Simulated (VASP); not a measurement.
# Neighbours in BaMn₂As₂, shell by shell

BaMn₂As₂ in the tetragonal space group I4/mmm, a = 3.844 Å and c = 13.239 Å. This is the relaxed structure, by PBEsol in VASP.

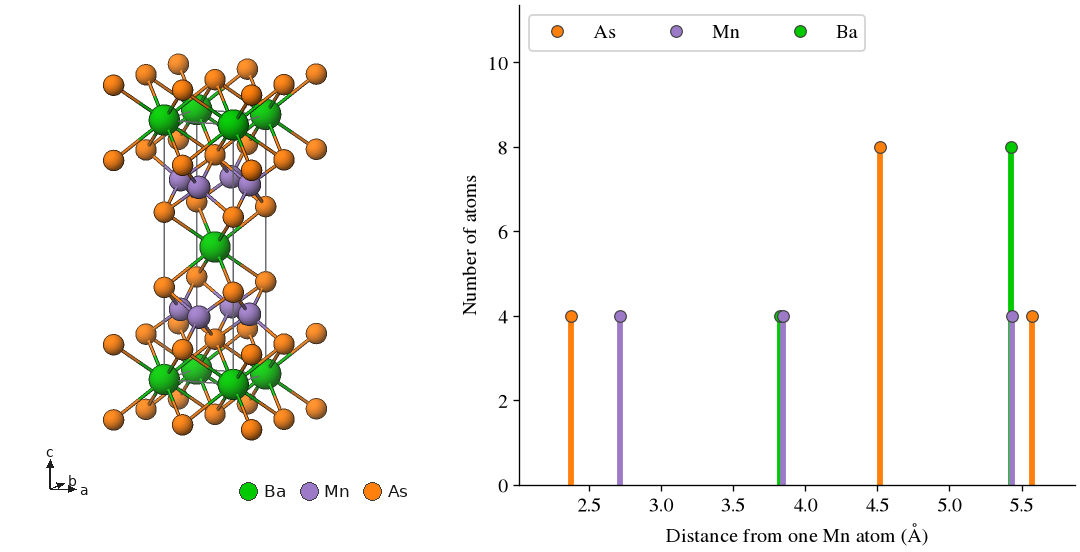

Counting outward from one Mn, the atoms come in shells: 4 As at 2.37 Å, 4 Mn at 2.72 Å, 4 Ba at 3.83 Å and 4 Mn at 3.84 Å. A pair distribution function has its peaks at these distances, each broadened by the atoms' motion. The nearest other Mn atoms lie 2.72 Å away, 1.15 times as far as the first shell.

```
distance (Å)  element  atoms
       2.372       As      4
       2.718       Mn      4
       3.827       Ba      4
       3.844       Mn      4
       4.517       As      8
       5.424       Ba      8
       5.436       Mn      4
       5.570       As      4
```

Cost of the run (VASP, cell relaxation, PBEsol, spin-polarised, BaMn2As2, 5 atoms, k-mesh 10×10×10, cutoff 450 eV): 14 min of wall time on 8 MPI ranks of AMD EPYC 7R43 (Zen 3), shared host.
